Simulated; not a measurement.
# Band structure of Ga

Gallium (Ga) in the orthorhombic space group Cmce, a = 4.523 Å, b = 7.661 Å and c = 4.524 Å. The bands below were taken from a PBEsol calculation by the program (a plane-wave cutoff of 420 eV and 10 × 10 × 8 k-points). Dots are the computed points. Zero is the Fermi level.

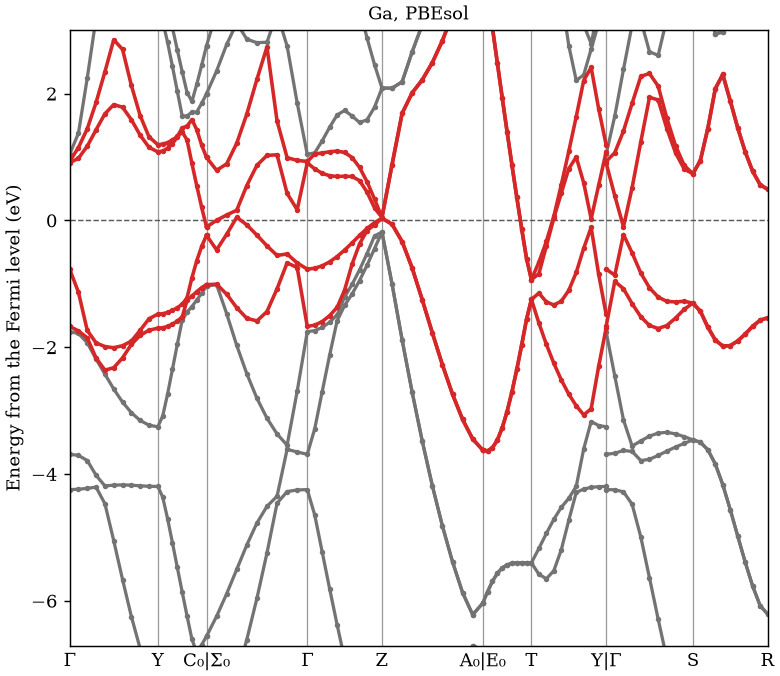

Four bands cross the Fermi level on these lines, so there is no gap. The lowest of them runs from −3.63 eV between E₀ and T (about 10 % of the way from E₀) to 0.04 eV at Z. Another, higher up, runs from −3.63 eV between E₀ and T (about 10 % of the way from E₀) to 0.05 eV between Σ₀ and Γ (about 30 % of the way from Σ₀).

Cost of the run (SCF, bands and DOS, PBEsol, Ga, 4 atoms, k-mesh 10×10×8, cutoff 420 eV, dense mesh 16×16×14): 39 s of wall time on 2 threads of Arm Neoverse V2, shared host.
